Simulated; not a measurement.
# Charge state 0 of H_F in LiF (Fm-3m)

How does the lattice of LiF (Fm-3m) respond to H_F at charge 0, and which states lie at the filling edge? The model is a cell of 64 host atoms with 1 F taken out and 1 H put in.

Method: plane-wave PAW DFT, PBE; relaxation and single points of a defect supercell.

## 1. The structure

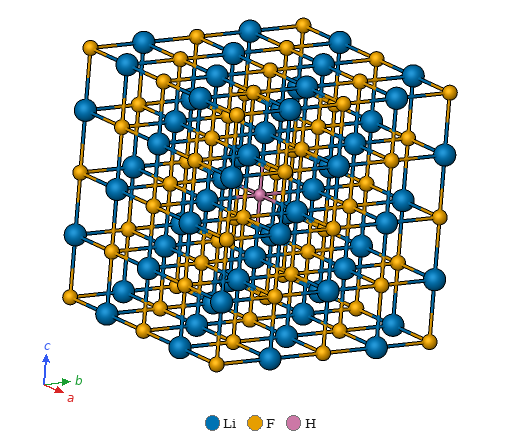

Start, viewed slightly off an axis; lithium blue, fluorine orange, hydrogen pink. Some periodic images of atoms are drawn too.

The cell holds 64 atoms: 32 Li, 31 F and 1 H. Its edges and angles: a = 8.135 Å, b = 8.135 Å, c = 8.135 Å, α = 90.0°, β = 90.0°, γ = 90.0°. It derives from LiF (space group Fm-3m). Nearest the centre at fractional (0.250, 0.500, 0.500): H31 at 0.00 Å, Li12 at 2.03 Å, Li19 at 2.03 Å, Li25 at 2.03 Å, Li28 at 2.03 Å, Li27 at 2.03 Å, Li57 at 2.03 Å, F14 at 2.88 Å.

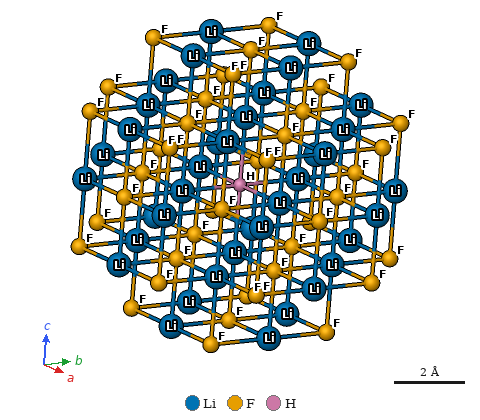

The atoms within 5 Å of the centre.

As a file:

```xyz
64
Lattice="8.1350 0.0000 0.0000 0.0000 8.1350 0.0000 0.0000 0.0000 8.1350" Properties=species:S:1:pos:R:3 pbc="T T T"
Li    0.0000    0.0000    0.0000
Li    0.0000    2.0337    2.0337
Li    2.0337    0.0000    2.0337
Li    2.0337    2.0337    0.0000
F     0.0000    0.0000    2.0337
F     0.0000    2.0337    0.0000
F     2.0337    0.0000    0.0000
F     2.0337    2.0337    2.0337
Li    0.0000    0.0000    4.0675
Li    0.0000    2.0337    6.1012
Li    2.0337    0.0000    6.1012
Li    2.0337    2.0337    4.0675
F     0.0000    0.0000    6.1012
F     0.0000    2.0337    4.0675
F     2.0337    0.0000    4.0675
F     2.0337    2.0337    6.1012
Li    0.0000    4.0675    0.0000
Li    0.0000    6.1012    2.0337
Li    2.0337    4.0675    2.0337
Li    2.0337    6.1012    0.0000
F     0.0000    4.0675    2.0337
F     0.0000    6.1012    0.0000
F     2.0337    4.0675    0.0000
F     2.0337    6.1012    2.0337
Li    0.0000    4.0675    4.0675
Li    0.0000    6.1012    6.1012
Li    2.0337    4.0675    6.1012
Li    2.0337    6.1012    4.0675
F     0.0000    4.0675    6.1012
F     0.0000    6.1012    4.0675
H     2.0337    4.0675    4.0675
F     2.0337    6.1012    6.1012
Li    4.0675    0.0000    0.0000
Li    4.0675    2.0337    2.0337
Li    6.1012    0.0000    2.0337
Li    6.1012    2.0337    0.0000
F     4.0675    0.0000    2.0337
F     4.0675    2.0337    0.0000
F     6.1012    0.0000    0.0000
F     6.1012    2.0337    2.0337
Li    4.0675    0.0000    4.0675
Li    4.0675    2.0337    6.1012
Li    6.1012    0.0000    6.1012
Li    6.1012    2.0337    4.0675
F     4.0675    0.0000    6.1012
F     4.0675    2.0337    4.0675
F     6.1012    0.0000    4.0675
F     6.1012    2.0337    6.1012
Li    4.0675    4.0675    0.0000
Li    4.0675    6.1012    2.0337
Li    6.1012    4.0675    2.0337
Li    6.1012    6.1012    0.0000
F     4.0675    4.0675    2.0337
F     4.0675    6.1012    0.0000
F     6.1012    4.0675    0.0000
F     6.1012    6.1012    2.0337
Li    4.0675    4.0675    4.0675
Li    4.0675    6.1012    6.1012
Li    6.1012    4.0675    6.1012
Li    6.1012    6.1012    4.0675
F     4.0675    4.0675    6.1012
F     4.0675    6.1012    4.0675
F     6.1012    4.0675    4.0675
F     6.1012    6.1012    6.1012
```

Screening for the image-charge correction: ε∞ = 2.05, ε0 = 11.08, from a response run on this crystal (DFPT, PBE) at that run's own cell.

The cell's shortest repeat is 8.1 Å.

## 2. Relaxation, PBE

Random displacements of about 0.05 Å break the site symmetry at the start, so that the relaxation can reach a distorted minimum if there is one. Forces are taken at the zone centre alone.

q0.relax_smeared/input.yaml reads:

```yaml
crystal:
  lattice:
    - [4.06748282, 0.0, 0.0]
    - [0.0, 4.06748282, 0.0]
    - [0.0, 0.0, 4.06748282]
  atoms:
    - { symbol: Li, position: [0.0, 0.0, 0.0] }
    - { symbol: Li, position: [0.0, 0.5, 0.5] }
    - { symbol: Li, position: [0.5, 0.0, 0.5] }
    - { symbol: Li, position: [0.5, 0.5, 0.0] }
    - { symbol: F, position: [0.0, 0.0, 0.5] }
    - { symbol: F, position: [0.0, 0.5, 0.0] }
    - { symbol: F, position: [0.5, 0.0, 0.0] }
    - { symbol: F, position: [0.5, 0.5, 0.5] }
  supercell: [2, 2, 2]
  defects: [{ substitution: { at: 30, symbol: H } }]
basis:
  ecutwfc: 420
  xc_grid: 2
hamiltonian:
  xc: pbe
kpoints:
  mp_grid: { grid: [1, 1, 1] }
scf:
  occupations: { method: fermi_dirac, width: 0.01 }
  max_iter: 60
output:
  forces: true
  charged_corrections: { epsilon: 2.05, static_epsilon: 11.08 }
relax:
  f_tol: 0.01
  max_steps: 80
  random_displacement: { amplitude: 0.05, seed: 7 }
checkpoint:
  write: "../q0.relax_smeared.run"
  compress: false
  write_wavefunctions: true
  write_every: 100000
```

On the command line:

```
$ dft run input.yaml --threads 4 --pin off --max-ram 7536MiB --backend cpu --events-out ev --progress --plain --runs-dir out
```

Numbers of over 12 decimals in the logs are rounded to 6 here.

Output:

```text
[... repeated set-up lines and file paths are left out, and long positions are rounded to six places ...]
Engine: dft, x86_64-unknown-linux-gnu
Pseudopotentials: kind: paw
Pseudopotential: Li, paw, valence charge 3, recommended cutoff 420 eV (normal), Li.paw
Pseudopotential: F, paw, valence charge 7, recommended cutoff 420 eV (normal), F.paw
Pseudopotential: H, paw, valence charge 1, recommended cutoff 420 eV (normal), H.paw
Functional definition: PBE
  parameter kappa = 0.804
  parameter beta = 0.066725
  exchange = pbe_x(kappa = kappa, mu = beta*pi^2/3)
  correlation = pbe_c(beta = beta)
Crystal: 64 atoms, lattice volume = 538.353 Å³
Basis set: ecut = 420 eV, 10443 PW (Γ), exchange–correlation on 120×120×120 points (8 copies of the dense FFT grid, shifted against one another)
Bands: 221, of which v1, the nominal top of the filled ones, is band 157 counted from 1 (156 counted from 0)
Symmetry: 1 space group operations
k-points: 1
Non-local potential: Li, projectors of the file, l = 0: 3, l = 1: 2, l = 2: 1
Non-local potential: F, projectors of the file, l = 0: 2, l = 1: 2, l = 2: 1
Non-local potential: H, projectors of the file, l = 0: 2, l = 1: 1
PAW form: soft (Blöchl's): semilocal exchange-correlation on the pseudo side does not see the compensation charge
PAW one-centre angular grid: Li, 110 points (default); XC on 64 Gauss nodes
PAW one-centre angular grid: F, 110 points (default); XC on 64 Gauss nodes
PAW one-centre angular grid: H, 110 points (default); XC on 64 Gauss nodes
Initial density: superposition of atomic densities (neutral atoms: chi_scale 0, normalization atom), corrected by the library's trained network
Initial wavefunctions: pseudopotential atomic-orbital guess
Functional: x = pbe(κ = 0.804, μ = 0.219515), c = pbe(β = 0.066725)
SCF iter   1: F=—  HF=-31722.040830 eV  |F-HF|=—  |Δ(HF+E_count)|=         —  Δρ=7.43e-4  dr2=2.41e-3  ethr=1.77e-3  ⟨swp⟩=6.0  Hψ=945  notcnv=0  defer=20
preconditioner: auto → Resta (q_TF=auto, 2.494 Å⁻¹)  ε∞=2.6  [insulator: Δε(μ)=6.917 eV  Ē_g=19.721 eV  σ=0.010 eV  W_gap=1.00  n_scr=146 (ndim 8)  ℏωp=25.3 eV  f_vac=0.000  D(μ)=0.00/eV (n_scr^D=0)  ε∞_Penn≈2.6]
SCF iter   2: F=—  HF=-31722.054820 eV  |F-HF|=—  |Δ(HF+E_count)|=   1.40e-2  Δρ=3.67e-4  dr2=6.13e-4  ethr=7.68e-7  ⟨swp⟩=2.0  Hψ=357  notcnv=0  defer=56
SCF iter   3: F=—  HF=-31722.056064 eV  |F-HF|=—  |Δ(HF+E_count)|=   1.24e-3  Δρ=1.57e-4  dr2=1.39e-4  ethr=1.95e-7  ⟨swp⟩=2.0  Hψ=292  notcnv=0  defer=56
SCF iter   4: F=—  HF=-31722.056142 eV  |F-HF|=—  |Δ(HF+E_count)|=   7.83e-5  Δρ=3.57e-5  dr2=6.18e-6  ethr=4.42e-8  ⟨swp⟩=2.0  Hψ=284  notcnv=0  defer=56
iter 5 did not close the SCF: its close was put off for the readings that it lacked (scf_convergence_deferred on its scf_iter line)
SCF iter   5: F=-31722.056145 eV  HF=-31722.056145 eV  |F-HF|=3.06e-7  |Δ(HF+E_count)|=   2.96e-6  Δρ=1.45e-5  dr2=6.53e-7  ethr=1.97e-9  ⟨swp⟩=2.0  Hψ=316  notcnv=0  defer=56
SCF iter   6: F=-31722.056145 eV  HF=-31722.056145 eV  |F-HF|=3.16e-8  |Δ(HF+E_count)|=   8.21e-9  Δρ=5.76e-6  dr2=9.87e-8  ethr=2.08e-10  ⟨swp⟩=2.0  Hψ=544  notcnv=0
SCF 1 converged in 6 iterations: F = -31722.056145 eV  dr2 = 9.87e-8
  greatest PAW one-centre occupation: 1.000 electrons in one spin orbital (limit 2), on the Li atom at site 42 (counted from 0), in its partial waves of l = 0
relax step   1: F+E_penalty+E_count = -31722.05614538 eV  Δ(F+E_penalty+E_count) = +0.000e0 eV  max|allowed force component| = 3.960e-1 eV/Å  Δτ_max = 0.0000 Å  (6 SCF iters, dr2 threshold 2.50e-6 eV, accepted)
[... the SCF cycles and remarks between the steps are left out from here to the last step ...]
relax step   2: F+E_penalty+E_count = -31722.24706757 eV  Δ(F+E_penalty+E_count) = -1.909e-1 eV  max|allowed force component| = 2.170e-1 eV/Å  Δτ_max = 0.0712 Å  (5 SCF iters, dr2 threshold 9.80e-6 eV, accepted)
relax step   3: F+E_penalty+E_count = -31722.39049881 eV  Δ(F+E_penalty+E_count) = -1.434e-1 eV  max|allowed force component| = 1.097e-2 eV/Å  Δτ_max = 0.0533 Å  (6 SCF iters, dr2 threshold 2.94e-6 eV, accepted)
SCF iter   1: F=—  HF=-31722.370070 eV  |F-HF|=—  |Δ(HF+E_count)|=         —  Δρ=4.11e-4  dr2=4.13e-4  ethr=1.56e-6  ⟨swp⟩=4.0  Hψ=464  notcnv=0  defer=56
SCF iter   2: F=—  HF=-31722.370115 eV  |F-HF|=—  |Δ(HF+E_count)|=   4.51e-5  Δρ=2.20e-4  dr2=1.33e-4  ethr=1.31e-7  ⟨swp⟩=1.0  Hψ=255  notcnv=0  defer=56
SCF iter   3: F=—  HF=-31722.370156 eV  |F-HF|=—  |Δ(HF+E_count)|=   4.02e-5  Δρ=4.14e-5  dr2=5.55e-6  ethr=4.24e-8  ⟨swp⟩=2.0  Hψ=259  notcnv=0  defer=56
SCF iter   4: F=—  HF=-31722.390904 eV  |F-HF|=—  |Δ(HF+E_count)|=   2.07e-2  Δρ=2.41e-5  dr2=1.27e-6  ethr=1.77e-9  ⟨swp⟩=2.0  Hψ=330  notcnv=0  defer=56
SCF iter   5: F=—  HF=-31722.390907 eV  |F-HF|=—  |Δ(HF+E_count)|=   2.28e-6  Δρ=1.19e-5  dr2=3.06e-7  ethr=4.04e-10  ⟨swp⟩=2.0  Hψ=322  notcnv=0  defer=56
SCF iter   6: F=-31722.390907 eV  HF=-31722.390907 eV  |F-HF|=2.03e-8  |Δ(HF+E_count)|=   2.40e-7  Δρ=2.59e-6  dr2=2.07e-8  ethr=3.18e-11  ⟨swp⟩=3.0  Hψ=539  notcnv=0
SCF 4 converged in 6 iterations: F = -31722.390907 eV  dr2 = 2.07e-8
relax step   4: F+E_penalty+E_count = -31722.39090679 eV  Δ(F+E_penalty+E_count) = -4.080e-4 eV  max|allowed force component| = 3.169e-4 eV/Å  Δτ_max = 0.0044 Å  (6 SCF iters, accepted)
NSCF: frozen V_eff on 1 k-points
the band table was solved once a step of the walk had ended and its energy, with any forces and stress, was formed, with the checks that follow a solve (1009 applications of the Hamiltonian). They found nothing against the state; [...]
SCF converged after 6 iterations
Free energy (F): -31722.390907 eV
Harris-Foulkes:  -31722.390907 eV  (|F-HF|=2.03e-8)
Internal energy: -31722.390907 eV  (E = F + TS)
E sigma→0 (E₀):  -31722.390907 eV
Fermi energy:    6.187891 eV
--- Per-component energies (eV) ---
  E_band       = -3825.658401
  E_kinetic    = 7174.207953
  E_local      = -20640.636103  (includes V_loc(G=0)·N_el)
  E_nonlocal   = 1217.863642
  E_hartree    = 7279.717264
  E_xc         = -2864.248156
  E_vxc        = -3673.909222  (∫ρ·V_xc dr)
  E_paw        = -6895.836597  (= ΣΔE_a)
  E_vpaw       = -2462.672348  (= ΣTr[D̂ρ^β])
  E_aug_tail   = 0.068342  (compensation charges beyond the density's cutoff)
  E_ewald      = -16993.527253
  E_smearing   = -0.000000  (= −TS)
  E_closure    = -0.000000  (closes the sum)
  Σ components = -31722.390907   (vs F -31722.390907, Δ=0.00e0)
--- Forces (eV/Å), atoms counted from 1 ---
  atom   1  Li     0.00001132     0.00001066     0.00018381
  atom   2  Li    -0.00008685     0.00010505     0.00010425
  [... 9 atoms left out ...]
  atom  12  Li    -0.00007540     0.00031832     0.00010279
  [... 1 atom left out ...]
  atom  14  F     -0.00002862     0.00022544     0.00003114
  [... 4 atoms left out ...]
  atom  19  Li    -0.00031318    -0.00003084     0.00026755
  [... 4 atoms left out ...]
  atom  24  F     -0.00010200    -0.00008550     0.00007583
  atom  25  Li     0.00005749     0.00017921    -0.00009677
  [... 1 atom left out ...]
  atom  27  Li    -0.00016414     0.00001388    -0.00024077
  atom  28  Li     0.00004701    -0.00027779    -0.00001613
  [... 1 atom left out ...]
  atom  30  F     -0.00004575    -0.00019689     0.00002954
  atom  31  H     -0.00006659    -0.00023032     0.00007589
  [... 25 atoms left out ...]
  atom  57  Li    -0.00018257     0.00004148    -0.00006754
  [... 7 atoms left out ...]
  max |Σ_I F_I| component: 1.25e-3 eV/Å
--- Band table (eV) ---
  k-point 0: bands = ["-40.3128", "-40.2841", "-40.2841", "-40.2808", [... 213 left out ...] "17.8210", "17.8210", "17.8211", "17.8400"]
--- Relaxed structure (4 steps of the walk, 4 accepted, 0 SCFs on fresh bases) ---
  F+E_penalty+E_count = -31722.39090679 eV   max|allowed force component| = 3.169e-4 eV/Å
  atoms:
    - { symbol: Li, position: [0.000510, -0.000663, -0.000115] }
    - { symbol: Li, position: [0.000807, 0.249616, 0.250180] }
    [... 9 atoms left out ...]
    - { symbol: Li, position: [0.250521, 0.248524, 0.499888] }
    [... 1 atom left out ...]
    - { symbol: F, position: [0.000618, 0.249429, 0.499899] }
    [... 4 atoms left out ...]
    - { symbol: Li, position: [0.250534, 0.499342, 0.249085] }
    [... 4 atoms left out ...]
    - { symbol: F, position: [0.250522, 0.749243, 0.249989] }
    - { symbol: Li, position: [-0.000282, 0.499327, 0.499900] }
    [... 1 atom left out ...]
    - { symbol: Li, position: [0.250526, 0.499336, 0.750710] }
    - { symbol: Li, position: [0.250516, 0.750153, 0.499899] }
    [... 1 atom left out ...]
    - { symbol: F, position: [0.000618, 0.749248, 0.499900] }
    - { symbol: H, position: [0.250526, 0.499349, 0.499896] }
    [... 25 atoms left out ...]
    - { symbol: Li, position: [0.501326, 0.499341, 0.499900] }
    [... 7 atoms left out ...]
```

Wall time 3.7 s (4 threads of AMD EPYC 9R45, shared host); peak memory 0.77 GiB.

Relaxation path:

| step | energy less that of the first step (eV) | largest force component (eV/Å) |
| --- | --- | --- |
| 1 | 0.0000 | 0.3960 |
| 2 | -0.1909 | 0.2170 |
| 3 | -0.3344 | 0.0110 |
| 4 | -0.3348 | 0.0003 |

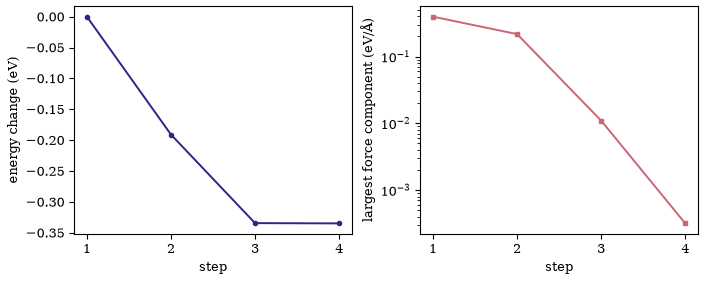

Energy and largest force along the relaxation.

The largest force component ends at 0.0003 eV/Å, within the tolerance of 0.01 eV/Å. The energy fell by 0.33 eV, counted from the randomly displaced start.

Neighbours of H31 at the end:

| atom | distance (Å) |
| --- | --- |
| Li57 | 2.040 |
| Li28 | 2.040 |
| Li25 | 2.040 |
| Li19 | 2.040 |
| Li27 | 2.040 |
| Li12 | 2.040 |
| F62 | 2.875 |
| F24 | 2.875 |
| F53 | 2.875 |
| F30 | 2.875 |
| F21 | 2.875 |
| F32 | 2.875 |
| F61 | 2.875 |
| F46 | 2.875 |
| F29 | 2.875 |
| F16 | 2.875 |

(Part 1 of 2 ends here.)

[Logs are printed without paths, hosts, clocks, repeated set-up lines and the standing remarks that a program may print on its own settings, such as how far it seeks lower states.]

[Hosts, paths, dates, database ids (printed as entryN), source tags and the programs' standing remarks are cut or masked in the printed files.]

[A defect's name tells the site on which it was built; relaxed atoms can leave that site.]

[For some hosts the program warned that the k-mesh of the response run may be too coarse for force constants and the static dielectric constant; such warnings are not shown here.]
